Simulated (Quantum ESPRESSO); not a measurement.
# How the 3p states of Al change at the (311) surface

A free-standing slab of Al with (311) faces, 9 atomic layers thick. Calculated in Quantum ESPRESSO with the PBEsol functional (a plane-wave cutoff of 544 eV and 18 × 18 × 1 k-points). Curves are smoothed (Gaussian, σ = 0.15 eV).

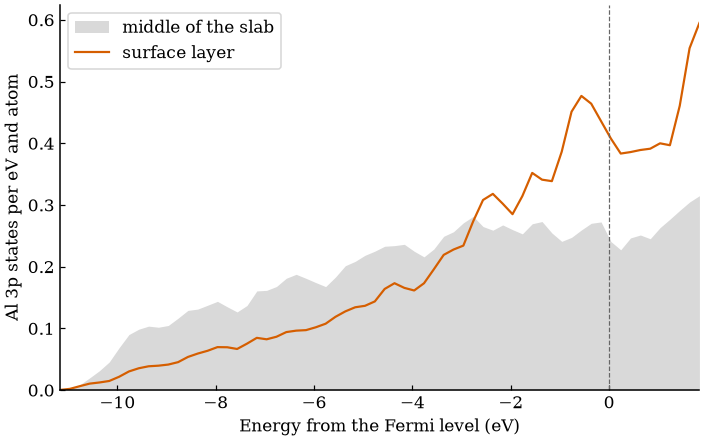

In the range drawn the filled Al 3p states of a surface atom lie at −3.06 eV on average, those of an atom in the middle of the slab at −4.24 eV. At the Fermi level the surface atom has 0.41 Al 3p states per eV, the inner one 0.25.

So thin a slab has no true bulk in its middle.

Measured cost of this study's runs, whether or not they are used above (PBEsol, Al, 9 atoms, k-mesh 18×18×1, cutoff 544.2 eV), all on 8 MPI ranks of Arm Neoverse V2, shared host:

| program | run | wall time |
| --- | --- | --- |
| Quantum ESPRESSO's pw.x | SCF | 1.8 min |
| Quantum ESPRESSO's projwfc.x | projections | 2 s |

Each time is that of one step. Some steps read the files of earlier runs, which need not all be listed here.

[This study's Quantum ESPRESSO runs used version 7.5.]
